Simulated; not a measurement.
# MgO: single points about a listed cell

A set of self-consistent runs on MgO under random distortions, further strains and shifts, swapped elements, distortions that keep the symmetry, other functionals, to map its energy surface near the listed cell.

Computed with an electronic-structure code (DFT PBE, scalar-relativistic, plane waves, PAW, unless a step's input says otherwise).

### 1 The system as given

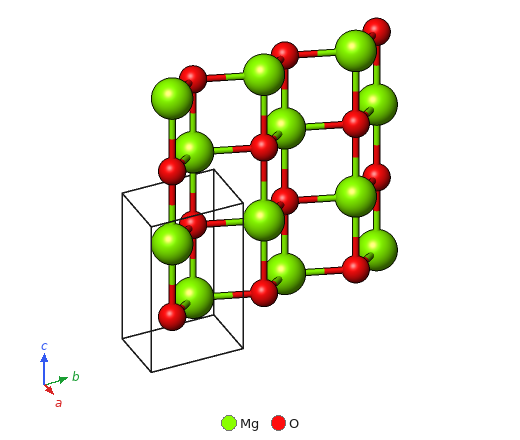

The starting structure, seen slightly off an axis (magnesium green, oxygen red). 1×3×2 cells are drawn.

Structure file:

```
CELL_PARAMETERS angstrom
3.48638 0.00000 0.00000
-1.74319 3.01929 0.00000
0.00000 0.00000 4.17804
ATOMIC_POSITIONS crystal
Mg 0.66667 0.33333 0.75000
Mg 0.33333 0.66667 0.25000
O 0.66667 0.33333 0.25000
O 0.33333 0.66667 0.75000
```

The structure comes from the Materials Project (structure only).

### 2 A distortion of lower symmetry

The change: strain xx, yy, zz, yz, xz, xy = -1.9, -4.2, -0.8, +0.2, +0.3, +2.0 %; atoms moved by 0.03 Å root mean square, at most 0.05 Å.

Input file input.yaml:

```yaml
crystal:
  lattice:
    - [3.4199972282, 0.0697275573, 0.0111912729]
    - [-1.6496127782, 2.8571950614, -9.9466e-06]
    - [0.0134115123, 0.0077293763, 4.1462045459]
  atoms:
    - { symbol: Mg, position: [0.6645749747, 0.3322874823, 0.7500295186] }
    - { symbol: Mg, position: [0.3389348606, 0.6694674353, 0.2577233611] }
    - { symbol: O, position: [0.6600930289, 0.3300465094, 0.2401911342] }
    - { symbol: O, position: [0.3363971358, 0.6681985729, 0.7520559861] }
basis:
  ecutwfc: 420
kpoints:
  mp_grid: { grid: [9, 9, 6] }
hamiltonian:
  xc: pbe
scf:
  occupations: { method: gaussian, width: 0.02 }
output:
  forces: true
  stress: true
  eigenvalues: true
```

Run with:

```sh
$ dft run input.yaml --threads 1 --pin off --max-ram 1331MiB --backend cpu --events-out ev --progress --plain --runs-dir out
```

The program printed (excerpt; [...] marks lines left out):

```text
Warning: 1 symmetry operations that the atoms keep within the bar at which the run's group was sought (crystal.symmetry.tolerance 1.0e-5, or twice it) were not taken beside the 1 unitary ones that the detection took (of a slab, those that keep its plane). If the more symmetric cell is [...]
Warning: RAYON_NUM_THREADS=1 ignored (pool sized by the plan → 1); use --threads N
[...]
Pseudopotentials: kind: paw
Pseudopotential: Mg, paw, valence charge 10, recommended cutoff 420 eV (normal), Mg.paw
Pseudopotential: O, paw, valence charge 6, recommended cutoff 420 eV (normal), O.paw
Functional definition: PBE
[...]
Crystal: 4 atoms, lattice volume = 40.991 Å³
Basis set: ecut = 420 eV, 791 PW (Γ), exchange–correlation on 48×48×60 points (8 copies of the dense FFT grid, shifted against one another)
Bands: 20, of which v1, the nominal top of the filled ones, is band 16 counted from 1 (15 counted from 0)
Symmetry: 1 space group operations
Space group: P1 (ITA 1), of the structure as read, at distance tolerance 3.4e-5 Å
k-points: 244 of 486 (time reversal used)
[...]
SCF iter   1: F=—  HF=-4987.837575 eV  |F-HF|=—  |Δ(HF+E_count)|=         —  Δρ=1.31e-3  dr2=2.66e-4  ethr=1.77e-3  ⟨swp⟩=6.1  Hψ=23106  notcnv=0
[...]
SCF iter   6: F=-4987.837729 eV  HF=-4987.837729 eV  |F-HF|=7.05e-8  |Δ(HF+E_count)|=   1.17e-7  Δρ=1.56e-5  dr2=8.22e-8  ethr=1.69e-10  ⟨swp⟩=2.0  Hψ=16604  notcnv=0
[...]
SCF converged after 6 iterations
Free energy (F): -4987.837729 eV
[...]
E sigma→0 (E₀):  -4987.837729 eV
Fermi energy:    8.925727 eV
[...]
--- Forces (eV/Å), atoms counted from 1 ---
  atom   1  Mg     0.59013146     0.34079976     0.03792312
  atom   2  Mg    -0.77336330    -0.44658594    -0.38241198
  atom   3  O      0.84700220     0.48910665     0.60130870
  atom   4  O     -0.66381132    -0.38334422    -0.25682476
[...]
--- Stress (GPa, compression-positive) ---
       14.684858      -6.427237      -0.780422
       -6.427246      22.107959      -0.449766
       -0.780422      -0.449767      13.650902
  P = ⅓ Tr σ = 16.8146 GPa (168.146 kbar)
--- Band table (eV; the first three rows and the last of 244) ---
  k-point 0: bands = ["-65.0166", "-64.9998", "-31.8212", "-31.7837", "-31.7819", "-31.7519", "-31.7476", "-31.7227", "-10.2440", "-8.6992", "3.0831", "5.1578", "5.2197", "6.0098", "6.1653", "7.0319", "10.8195", "16.9851", "19.5882", "19.9734"]
[...]
```

It took 29 s on 1 thread of an x86-64 CPU, shared host; peak memory 0.47 GiB.

### 3 A change within the space group

What differs from the listed cell: strain xx, yy, zz, yz, xz, xy = +5.3, +5.3, -3.7, +0.0, +0.0, +0.0 %.

Input file input.yaml:

```yaml
crystal:
  lattice:
    - [3.671225617, 0.0, 0.0]
    - [-1.8356128085, 3.1793746473, 0.0]
    - [0.0, 0.0, 4.0235372557]
  atoms:
    - { symbol: Mg, position: [0.66666667, 0.33333333, 0.75] }
    - { symbol: Mg, position: [0.33333333, 0.66666667, 0.25] }
    - { symbol: O, position: [0.66666667, 0.33333333, 0.25] }
    - { symbol: O, position: [0.33333333, 0.66666667, 0.75] }
basis:
  ecutwfc: 420
kpoints:
  mp_grid: { grid: [9, 9, 6] }
hamiltonian:
  xc: pbe
scf:
  occupations: { method: gaussian, width: 0.02 }
output:
  forces: true
  stress: true
  eigenvalues: true
```

Run with:

```sh
$ dft run input.yaml --threads 1 --pin off --max-ram 1331MiB --backend cpu --events-out ev --progress --plain --runs-dir out
```

The program printed (excerpt; [...] marks lines left out):

```text
Warning: RAYON_NUM_THREADS=1 ignored (pool sized by the plan → 1); use --threads N
[...]
Pseudopotentials: kind: paw
Pseudopotential: Mg, paw, valence charge 10, recommended cutoff 420 eV (normal), Mg.paw
Pseudopotential: O, paw, valence charge 6, recommended cutoff 420 eV (normal), O.paw
Functional definition: PBE
[...]
Crystal: 4 atoms, lattice volume = 46.964 Å³
Basis set: ecut = 420 eV, 901 PW (Γ), exchange–correlation on 50×50×54 points (8 copies of the dense FFT grid, shifted against one another)
Bands: 20, of which v1, the nominal top of the filled ones, is band 16 counted from 1 (15 counted from 0)
Symmetry: 24 space group operations
Space group: P63/mmc (ITA 194), of the structure as read, at distance tolerance 3.6e-5 Å
k-points: 48 of 486
[...]
SCF iter   1: F=—  HF=-4987.999258 eV  |F-HF|=—  |Δ(HF+E_count)|=         —  Δρ=1.56e-3  dr2=7.08e-4  ethr=1.77e-3  ⟨swp⟩=6.0  Hψ=4483  notcnv=0
[...]
SCF iter   6: F=-4987.999922 eV  HF=-4987.999922 eV  |F-HF|=1.02e-8  |Δ(HF+E_count)|=   2.00e-7  Δρ=4.78e-6  dr2=1.13e-8  ethr=3.13e-10  ⟨swp⟩=5.5  Hψ=4274  notcnv=0
[...]
SCF converged after 6 iterations
Free energy (F): -4987.999922 eV
[...]
E sigma→0 (E₀):  -4987.999922 eV
Fermi energy:    6.973064 eV
[...]
--- Forces (eV/Å), atoms counted from 1 ---
  atom   1  Mg    -0.00000000     0.00000000     0.00000000
  atom   2  Mg    -0.00000000    -0.00000000     0.00000000
  atom   3  O      0.00000000     0.00000000     0.00000000
  atom   4  O      0.00000000    -0.00000000     0.00000000
[...]
--- Stress (GPa, compression-positive) ---
       -6.023303       0.000000       0.000000
        0.000000      -6.023303       0.000000
        0.000000       0.000000       8.633389
  P = ⅓ Tr σ = -1.1377 GPa (-11.377 kbar)
--- Band table (eV; the first three rows and the last of 48) ---
  k-point 0: bands = ["-66.9174", "-66.9063", "-33.7029", "-33.7029", "-33.6746", "-33.6746", "-33.6665", "-33.6043", "-11.1912", "-9.8448", "2.2821", "3.7497", "3.7497", "4.8652", "4.8652", "5.3371", "8.6091", "14.8777", "17.1126", "17.1126"]
[...]
```

Run time: 4.9 s. Hardware: 1 thread of an x86-64 CPU, shared host; peak memory 0.33 GiB.

### 4 A change within the space group

The change: strain xx, yy, zz, yz, xz, xy = -2.0, -2.0, +7.0, +0.0, +0.0, +0.0 %.

input.yaml: that of step 3 with these lines changed.

```diff
@@ -2,5 +2,5 @@
   lattice:
-    - [3.671225617, 0.0, 0.0]
-    - [-1.8356128085, 3.1793746473, 0.0]
-    - [0.0, 0.0, 4.0235372557]
+    - [3.4171732621, 0.0, 0.0]
+    - [-1.7085866311, 2.9593588541, 0.0]
+    - [0.0, 0.0, 4.4711308116]
   atoms:
```

Run with:

```sh
$ dft run input.yaml --threads 1 --pin off --max-ram 1331MiB --backend cpu --events-out ev --progress --plain --runs-dir out
```

The program printed (excerpt; [...] marks lines left out):

```text
Warning: RAYON_NUM_THREADS=1 ignored (pool sized by the plan → 1); use --threads N
[...]
Pseudopotentials: kind: paw
Pseudopotential: Mg, paw, valence charge 10, recommended cutoff 420 eV (normal), Mg.paw
Pseudopotential: O, paw, valence charge 6, recommended cutoff 420 eV (normal), O.paw
Functional definition: PBE
[...]
Crystal: 4 atoms, lattice volume = 45.215 Å³
Basis set: ecut = 420 eV, 879 PW (Γ), exchange–correlation on 48×48×60 points (8 copies of the dense FFT grid, shifted against one another)
Bands: 20, of which v1, the nominal top of the filled ones, is band 16 counted from 1 (15 counted from 0)
Symmetry: 24 space group operations
Space group: P63/mmc (ITA 194), of the structure as read, at distance tolerance 3.6e-5 Å
k-points: 48 of 486
[...]
SCF iter   1: F=—  HF=-4988.043875 eV  |F-HF|=—  |Δ(HF+E_count)|=         —  Δρ=1.10e-3  dr2=2.87e-4  ethr=1.77e-3  ⟨swp⟩=6.1  Hψ=4460  notcnv=0
[...]
SCF iter   6: F=-4988.044785 eV  HF=-4988.044785 eV  |F-HF|=1.16e-8  |Δ(HF+E_count)|=   1.10e-8  Δρ=4.45e-6  dr2=6.47e-9  ethr=3.13e-10  ⟨swp⟩=2.9  Hψ=3449  notcnv=0
[...]
SCF converged after 6 iterations
Free energy (F): -4988.044785 eV
[...]
E sigma→0 (E₀):  -4988.044785 eV
Fermi energy:    7.634031 eV
[...]
--- Forces (eV/Å), atoms counted from 1 ---
  atom   1  Mg     0.00000000    -0.00000000    -0.00000000
  atom   2  Mg    -0.00000000     0.00000000     0.00000000
  atom   3  O      0.00000000    -0.00000000    -0.00000000
  atom   4  O     -0.00000000     0.00000000     0.00000000
[...]
--- Stress (GPa, compression-positive) ---
        5.987563      -0.000000       0.000000
       -0.000000       5.987563       0.000000
        0.000000       0.000000      -5.577222
  P = ⅓ Tr σ = 2.1326 GPa (21.326 kbar)
--- Band table (eV; the first three rows and the last of 48) ---
  k-point 0: bands = ["-66.4059", "-66.3974", "-33.2149", "-33.1540", "-33.1540", "-33.1536", "-33.1363", "-33.1363", "-10.8632", "-9.6924", "2.2799", "4.3836", "4.3836", "5.0673", "5.0673", "6.0286", "9.2395", "15.0109", "17.2267", "18.9601"]
[...]
```

Wall time 4.8 s (1 thread of an x86-64 CPU, shared host); peak memory 0.33 GiB.

### 5 A random distortion, cell strained

The change: strain xx, yy, zz, yz, xz, xy = +4.6, +5.0, +4.0, -0.1, +0.3, -0.1 %; atoms moved by 0.15 Å root mean square, at most 0.21 Å.

Input file input.yaml:

```yaml
crystal:
  lattice:
    - [3.6457401948, -0.0031726039, 0.0096572667]
    - [-1.825617653, 3.171118058, -0.0076969605]
    - [0.0115731742, -0.0039691392, 4.3461655987]
  atoms:
    - { symbol: Mg, position: [0.6570696193, 0.3258017625, 0.7659524515] }
    - { symbol: Mg, position: [0.3536655759, 0.6512557713, 0.2259049768] }
    - { symbol: O, position: [0.6110595872, 0.3401958664, 0.2500789844] }
    - { symbol: O, position: [0.3782023493, 0.6827465998, 0.7580635873] }
basis:
  ecutwfc: 420
kpoints:
  mp_grid: { grid: [9, 9, 6] }
hamiltonian:
  xc: pbe
scf:
  occupations: { method: gaussian, width: 0.02 }
output:
  forces: true
  stress: true
  eigenvalues: true
  populations: true
```

Run with:

```sh
$ dft run input.yaml --threads 1 --pin off --max-ram 1331MiB --backend cpu --events-out ev --progress --plain --runs-dir out
```

The program printed (excerpt; [...] marks lines left out):

```text
Warning: RAYON_NUM_THREADS=1 ignored (pool sized by the plan → 1); use --threads N
[...]
Pseudopotentials: kind: paw
Pseudopotential: Mg, paw, valence charge 10, recommended cutoff 420 eV (normal), Mg.paw
Pseudopotential: O, paw, valence charge 6, recommended cutoff 420 eV (normal), O.paw
Functional definition: PBE
[...]
Crystal: 4 atoms, lattice volume = 50.221 Å³
Basis set: ecut = 420 eV, 981 PW (Γ), exchange–correlation on 50×50×60 points (8 copies of the dense FFT grid, shifted against one another)
Bands: 20, of which v1, the nominal top of the filled ones, is band 16 counted from 1 (15 counted from 0)
Symmetry: 1 space group operations
Space group: P1 (ITA 1), of the structure as read, at distance tolerance 3.7e-5 Å
k-points: 244 of 486 (time reversal used)
[...]
SCF iter   1: F=—  HF=-4987.401606 eV  |F-HF|=—  |Δ(HF+E_count)|=         —  Δρ=1.32e-3  dr2=5.10e-4  ethr=1.77e-3  ⟨swp⟩=6.1  Hψ=22982  notcnv=0
[...]
E sigma→0 (E₀):  -4987.402188 eV
Fermi energy:    6.241703 eV
[...]
--- Forces (eV/Å), atoms counted from 1 ---
  atom   1  Mg     0.28378181     0.13273557    -0.78340894
  atom   2  Mg    -2.34526711     1.61469440     0.92954723
  atom   3  O      3.04126273    -1.58882735     0.08449160
  atom   4  O     -0.97982128    -0.15856965    -0.23066164
[...]
--- Stress (GPa, compression-positive) ---
       -0.945015      -9.283664       0.292645
       -9.283667      -5.217876      -0.150419
        0.292638      -0.150415      -6.477945
  P = ⅓ Tr σ = -4.2136 GPa (-42.136 kbar)
--- Band table (eV; the first three rows and the last of 244) ---
  k-point 0: bands = ["-67.8932", "-67.7282", "-34.6806", "-34.6453", "-34.6273", "-34.5316", "-34.4701", "-34.4569", "-11.5710", "-10.4527", "1.6878", "3.0409", "3.7433", "4.0836", "4.2888", "4.8925", "7.5909", "13.2776", "15.7778", "15.9364"]
[...]
--- Löwdin populations: 4 sites ---
  site symbol       q [e]
     0     Mg      8.4730
     1     Mg      8.4651
     2      O      7.3834
     3      O      7.3763
  spilling = 0.009445 (of n_electrons = 32.000000)
```

It took 47 s on 1 thread of an x86-64 CPU, shared host; peak memory 0.5 GiB.

Per atom:

```tsv
atom	Löwdin electrons
Mg1	8.47
Mg2	8.47
O3	7.38
O4	7.38
```

The Löwdin counts miss 0.30 of the 32 electrons, which the atomic orbitals do not span, so they are no charges.

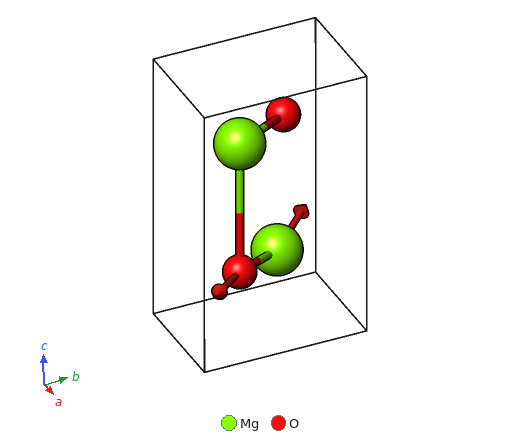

The distorted cell with the forces as red arrows; the longest stands for 3.43 eV/Å.

### 6 Functional and cell changed: PBEsol

The change: strain xx, yy, zz, yz, xz, xy = -2.9, -2.9, -2.9, +0.0, +0.0, +0.0 %.

Input file input.yaml:

```yaml
crystal:
  lattice:
    - [3.3836691709, 0.0, 0.0]
    - [-1.6918345855, 2.93034346, 0.0]
    - [0.0, 0.0, 4.0549561257]
  atoms:
    - { symbol: Mg, position: [0.66666667, 0.33333333, 0.75] }
    - { symbol: Mg, position: [0.33333333, 0.66666667, 0.25] }
    - { symbol: O, position: [0.66666667, 0.33333333, 0.25] }
    - { symbol: O, position: [0.33333333, 0.66666667, 0.75] }
basis:
  ecutwfc: 420
kpoints:
  mp_grid: { grid: [9, 9, 6] }
hamiltonian:
  xc: pbesol
scf:
  occupations: { method: gaussian, width: 0.02 }
output:
  forces: true
  stress: true
  eigenvalues: true
```

Run with:

```sh
$ dft run input.yaml --threads 1 --pin off --max-ram 1331MiB --backend cpu --events-out ev --progress --plain --runs-dir out
```

The program printed (excerpt; [...] marks lines left out):

```text
Warning: RAYON_NUM_THREADS=1 ignored (pool sized by the plan → 1); use --threads N
[...]
Pseudopotentials: kind: paw
Pseudopotential: Mg, paw, valence charge 10, recommended cutoff 420 eV (normal), Mg.paw
Pseudopotential: O, paw, valence charge 6, recommended cutoff 420 eV (normal), O.paw
Functional definition: PBEsol
[...]
Crystal: 4 atoms, lattice volume = 40.206 Å³
Basis set: ecut = 420 eV, 793 PW (Γ), exchange–correlation on 48×48×60 points (8 copies of the dense FFT grid, shifted against one another)
Bands: 20, of which v1, the nominal top of the filled ones, is band 16 counted from 1 (15 counted from 0)
Symmetry: 24 space group operations
Space group: P63/mmc (ITA 194), of the structure as read, at distance tolerance 3.4e-5 Å
k-points: 48 of 486
[...]
SCF iter   1: F=—  HF=-4951.316137 eV  |F-HF|=—  |Δ(HF+E_count)|=         —  Δρ=1.44e-2  dr2=6.56e-2  ethr=1.77e-3  ⟨swp⟩=6.1  Hψ=4514  notcnv=0
[...]
SCF iter   6: F=-4951.296645 eV  HF=-4951.296645 eV  |F-HF|=2.86e-9  |Δ(HF+E_count)|=   3.38e-8  Δρ=4.25e-6  dr2=2.18e-9  ethr=1.90e-10  ⟨swp⟩=2.0  Hψ=3233  notcnv=0
[...]
SCF converged after 6 iterations
Free energy (F): -4951.296645 eV
[...]
E sigma→0 (E₀):  -4951.296645 eV
Fermi energy:    8.987491 eV
[...]
--- Forces (eV/Å), atoms counted from 1 ---
  atom   1  Mg     0.00000000     0.00000000     0.00000000
  atom   2  Mg    -0.00000000     0.00000000     0.00000000
  atom   3  O      0.00000000    -0.00000000     0.00000000
  atom   4  O     -0.00000000     0.00000000     0.00000000
[...]
--- Stress (GPa, compression-positive) ---
       15.067806       0.000000       0.000000
        0.000000      15.067806       0.000000
        0.000000       0.000000      16.663026
  P = ⅓ Tr σ = 15.5995 GPa (155.995 kbar)
--- Band table (eV; the first three rows and the last of 48) ---
  k-point 0: bands = ["-64.4380", "-64.4182", "-31.4395", "-31.4062", "-31.4062", "-31.3668", "-31.3668", "-31.3291", "-10.1862", "-8.5124", "3.1073", "5.1740", "5.1740", "6.1668", "6.1668", "7.1002", "10.8747", "17.2218", "19.9290", "20.1479"]
[...]
```

Wall time 4.8 s (1 thread of an x86-64 CPU, shared host); peak memory 0.33 GiB.

### 7 Random moves and strain, cell strained

Against the listed cell: strain xx, yy, zz, yz, xz, xy = -5.2, -1.7, -2.7, -1.7, +0.3, -1.0 %; atoms moved by 0.10 Å root mean square, at most 0.16 Å.

Input file input.yaml:

```yaml
crystal:
  lattice:
    - [3.3061321272, -0.0340967755, 0.0110866816]
    - [-1.6825947374, 2.9857066606, -0.0559957067]
    - [0.0132861711, -0.0698150688, 4.0668217627]
  atoms:
    - { symbol: Mg, position: [0.6606328924, 0.2949634049, 0.7749734252] }
    - { symbol: Mg, position: [0.3425909804, 0.6922322679, 0.2378890616] }
    - { symbol: O, position: [0.6625874583, 0.34754196, 0.2449832951] }
    - { symbol: O, position: [0.3341915373, 0.6652623672, 0.7421542181] }
basis:
  ecutwfc: 420
kpoints:
  mp_grid: { grid: [9, 9, 6] }
hamiltonian:
  xc: pbe
scf:
  occupations: { method: gaussian, width: 0.02 }
output:
  forces: true
  stress: true
  eigenvalues: true
  populations: true
```

Run with:

```sh
$ dft run input.yaml --threads 1 --pin off --max-ram 1331MiB --backend cpu --events-out ev --progress --plain --runs-dir out
```

The program printed (excerpt; [...] marks lines left out):

```text
Warning: RAYON_NUM_THREADS=1 ignored (pool sized by the plan → 1); use --threads N
[...]
Pseudopotentials: kind: paw
Pseudopotential: Mg, paw, valence charge 10, recommended cutoff 420 eV (normal), Mg.paw
Pseudopotential: O, paw, valence charge 6, recommended cutoff 420 eV (normal), O.paw
Functional definition: PBE
[...]
Crystal: 4 atoms, lattice volume = 39.899 Å³
Basis set: ecut = 420 eV, 779 PW (Γ), exchange–correlation on 48×48×60 points (8 copies of the dense FFT grid, shifted against one another)
Bands: 20, of which v1, the nominal top of the filled ones, is band 16 counted from 1 (15 counted from 0)
Symmetry: 1 space group operations
Space group: P1 (ITA 1), of the structure as read, at distance tolerance 3.4e-5 Å
k-points: 244 of 486 (time reversal used)
[...]
SCF iter   1: F=—  HF=-4987.537939 eV  |F-HF|=—  |Δ(HF+E_count)|=         —  Δρ=1.49e-3  dr2=3.82e-4  ethr=1.77e-3  ⟨swp⟩=6.1  Hψ=23271  notcnv=0
[...]
E sigma→0 (E₀):  -4987.537718 eV
Fermi energy:    9.287656 eV
[...]
--- Forces (eV/Å), atoms counted from 1 ---
  atom   1  Mg    -0.64344418     1.45328066    -1.88665306
  atom   2  Mg     0.06582715    -0.39277652     1.03118685
  atom   3  O      0.18698549    -0.42242712     0.66022849
  atom   4  O      0.39064328    -0.63810054     0.19524505
[...]
--- Stress (GPa, compression-positive) ---
       19.212258       2.558712      -0.793446
        2.558713      24.258427       4.528434
       -0.793445       4.528439      24.981498
  P = ⅓ Tr σ = 22.8174 GPa (228.174 kbar)
--- Band table (eV; the first three rows and the last of 244) ---
  k-point 0: bands = ["-64.6597", "-64.6186", "-31.4654", "-31.4323", "-31.4198", "-31.3878", "-31.3594", "-31.3411", "-10.0554", "-8.4060", "3.3720", "5.3476", "5.5252", "6.2088", "6.5604", "7.3520", "11.2233", "17.5307", "20.1016", "20.2995"]
[...]
--- Löwdin populations: 4 sites ---
  site symbol       q [e]
     0     Mg      8.4435
     1     Mg      8.4447
     2      O      7.4208
     3      O      7.4190
  spilling = 0.008502 (of n_electrons = 32.000000)
```

Wall time 35 s (1 thread of an x86-64 CPU, shared host); peak memory 0.46 GiB.

By site:

```tsv
atom	Löwdin electrons
Mg1	8.44
Mg2	8.44
O3	7.42
O4	7.42
```

The Löwdin counts miss 0.27 of the 32 electrons, which the atomic orbitals do not span, so they are no charges.

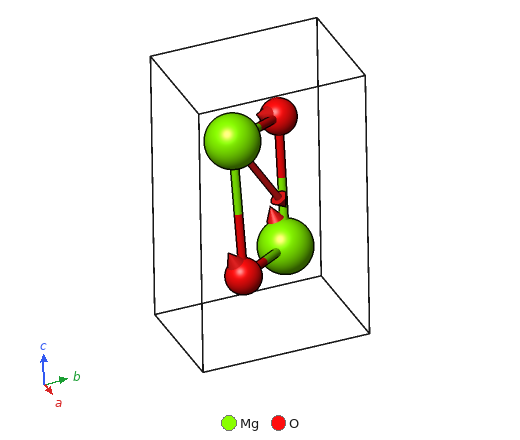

The distorted cell with the forces as red arrows; the longest stands for 2.47 eV/Å.

[end of part 1 of 2]
